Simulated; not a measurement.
# Geometry relaxation, with input and output: CO$_{2}$

System: CO$_{2}$.
Method: RKS PBE0-D4/def2-TZVP.

Figures and captions count atoms from 1; the log counts them from 0 in places.

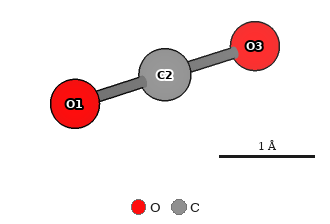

*The starting structure (ball-and-stick view, seen at an oblique angle; atoms are numbered from 1 in the order of the input).*

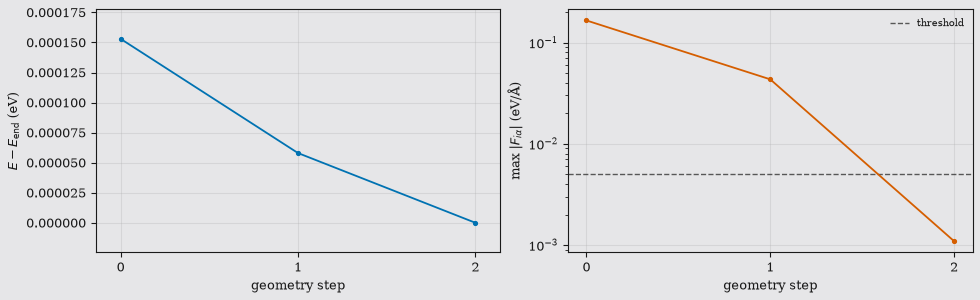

*Progress of the relaxation, step by step (the first geometry is step 0 here and step 1 in the log).*

Over 2 geometry steps the energy falls by next to nothing (0.0 eV). Largest force component: 0.17 eV/Å at the start, 0.0011 eV/Å at the end. No atom moves by more than 0.005 Å after the best rigid fit.

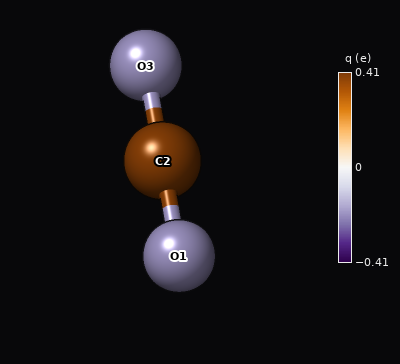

*Mulliken charges, as the colour of each atom (ball-and-stick view, seen at an oblique angle; atoms are numbered from 1 in the order of the input; Mulliken charges depend strongly on the basis).*

By element: O −0.20 and C +0.39 e.

The input and output of the run follow.

Input:
```yaml
crystal:
  periodic: [false, false, false]
  atoms:
    - {symbol: O, position_ang: [0.130281, 0.870626, -2.473978]}
    - {symbol: C, position_ang: [-0.012953, -0.108622, -1.876780]}
    - {symbol: O, position_ang: [-0.157020, -1.092659, -1.284371]}
basis:
  gaussian: {orbitals: def2-TZVP}
hamiltonian: {xc: pbe0, dispersion: d4}
relax: {f_tol: 0.005, max_steps: 200}
```

Launch command:
```bash
dft run in.yaml --threads 4 --pin off --events-out ev --progress --plain --max-ram 9574MiB
```

What the program printed:
```
Functional definition: PBE0
  name "PBE0"
  cite "Adamo & Barone, J. Chem. Phys. 110, 6158 (1999) doi:10.1063/1.478522"
  cite "Perdew, Burke & Ernzerhof, Phys. Rev. Lett. 77, 3865 (1996) doi:10.1103/PhysRevLett.77.3865"
  parent pbe
  parameter a = 0.25
  parameter kappa = 0.804
  parameter beta = 0.06672455060314922
  exchange = (1 - a)*pbe_x(kappa = kappa, mu = beta*pi^2/3) + a*exact_x
  correlation = pbe_c(beta = beta)
482 factors; their error is unknown
mean field evaluation 1: about -5125.1486 eV, gradient 4.7e1 eV
mean field evaluation 2: about -5121.0876 eV, gradient 6.9e1 eV
mean field evaluation 4: about -5128.4135 eV, gradient 7.3e-1 eV
mean field evaluation 8: about -5128.4362 eV, gradient 2.1e-1 eV
mean field -5128.43627808 eV, -188.4665570405 hartree, gradient 1.9e-5 eV, S^2 0.000000; 0 other end points of the search recorded, 0 dependent functions left out
the calculation of the forces begins
reference -5128.43629300 eV, -188.4665575889 hartree; 11, 11 occupied and 82, 82 virtual orbitals, 482 factors
relax step   1: F+E_penalty+E_count = -5128.45802953 eV  Δ(F+E_penalty+E_count) = +0.000e0 eV  max|allowed force component| = 1.653e-1 eV/Å  Δτ_max = 0.0000 Å  (25 SCF iters, accepted)
these checks for a lower state are left out or cut short: starts, cluster_reference, orbital_swaps, neighbouring_geometries, increment
482 factors; their error is unknown
mean field evaluation 16: about -5128.4143 eV, gradient 2.6e-1 eV
mean field -5128.43637392 eV, -188.4665605626 hartree, gradient 2.2e-5 eV, S^2 0.000000; 0 other end points of the search recorded, 0 dependent functions left out
the calculation of the forces begins
reference -5128.43638885 eV, -188.4665611110 hartree; 11, 11 occupied and 82, 82 virtual orbitals, 482 factors
relax step   2: F+E_penalty+E_count = -5128.45812528 eV  Δ(F+E_penalty+E_count) = -9.575e-5 eV  max|allowed force component| = 4.330e-2 eV/Å  Δτ_max = 0.0006 Å  (30 SCF iters, accepted)
these checks for a lower state are left out or cut short: starts, cluster_reference, orbital_swaps, neighbouring_geometries, increment
482 factors; their error is unknown
mean field -5128.43643155 eV, -188.4665626805 hartree, gradient 1.3e-5 eV, S^2 0.000000; 0 other end points of the search recorded, 0 dependent functions left out
the calculation of the forces begins
reference -5128.43644648 eV, -188.4665632290 hartree; 11, 11 occupied and 82, 82 virtual orbitals, 482 factors
relax step   3: F+E_penalty+E_count = -5128.45818288 eV  Δ(F+E_penalty+E_count) = -5.760e-5 eV  max|allowed force component| = 1.091e-3 eV/Å  Δτ_max = 0.0018 Å  (30 SCF iters, accepted)
482 factors; their error is unknown
mean field evaluation 32: about -5128.4144 eV, gradient 2.1e-1 eV
mean field -5128.43643155 eV, -188.4665626805 hartree, gradient 1.3e-5 eV, S^2 0.000000; 1 other end points of the search recorded, 0 dependent functions left out
the calculation of the forces begins
reference -5128.43644648 eV, -188.4665632290 hartree; 11, 11 occupied and 82, 82 virtual orbitals, 482 factors
Total energy: -5128.45819780 eV, -188.4673625755 hartree
Atom 0 at     0.130427     0.871470    -2.473211 Å, force    -0.000157    -0.001077     0.000706 eV/Å
Atom 1 at    -0.013230    -0.110216    -1.878373 Å, force    -0.000004    -0.000014    -0.000100 eV/Å
Atom 2 at    -0.156888    -1.091909    -1.283546 Å, force     0.000160     0.001090    -0.000607 eV/Å
Dipole moment:     0.000000     0.000001     0.000003 e Å
```

Trajectory as extended XYZ (Å, eV, eV/Å), 3 frames, from step=1 to step=3:
```
3
Properties=species:S:1:pos:R:3:forces:R:3 step=1 energy=-5128.45803
O     0.1303    0.8706   -2.4740    0.0132   0.0868  -0.0237
C    -0.0130   -0.1086   -1.8768   -0.0252  -0.1653   0.0418
O    -0.1570   -1.0927   -1.2844    0.0120   0.0785  -0.0181
3
Properties=species:S:1:pos:R:3:forces:R:3 step=2 energy=-5128.45813
O     0.1303    0.8710   -2.4740    0.0036   0.0217   0.0108
C    -0.0130   -0.1092   -1.8769   -0.0072  -0.0433  -0.0217
O    -0.1570   -1.0924   -1.2843    0.0036   0.0216   0.0109
3
Properties=species:S:1:pos:R:3:forces:R:3 step=3 energy=-5128.45818
O     0.1304    0.8715   -2.4732   -0.0002  -0.0011   0.0007
C    -0.0132   -0.1102   -1.8784    0.0000   0.0000  -0.0001
O    -0.1569   -1.0919   -1.2835    0.0002   0.0011  -0.0006
```

Key numbers:

| quantity | value |
| --- | --- |
| outcome | converged |
| total energy | −5128.4582 eV |
| mean-field energy | −5128.4364 eV |
| dispersion energy | −0.0218 eV |
| SCF solution under orbital rotations | stable |
| largest force (length of the vector) at the end | 0.001 eV/Å |
| dipole moment | 0.00 D |
| hardware | 4 threads of Arm Neoverse V2, 23 GiB of memory available, shared host |
| wall time | 1.2 s (CPU time 4.1 s) |
| peak memory | 0.47 GiB |
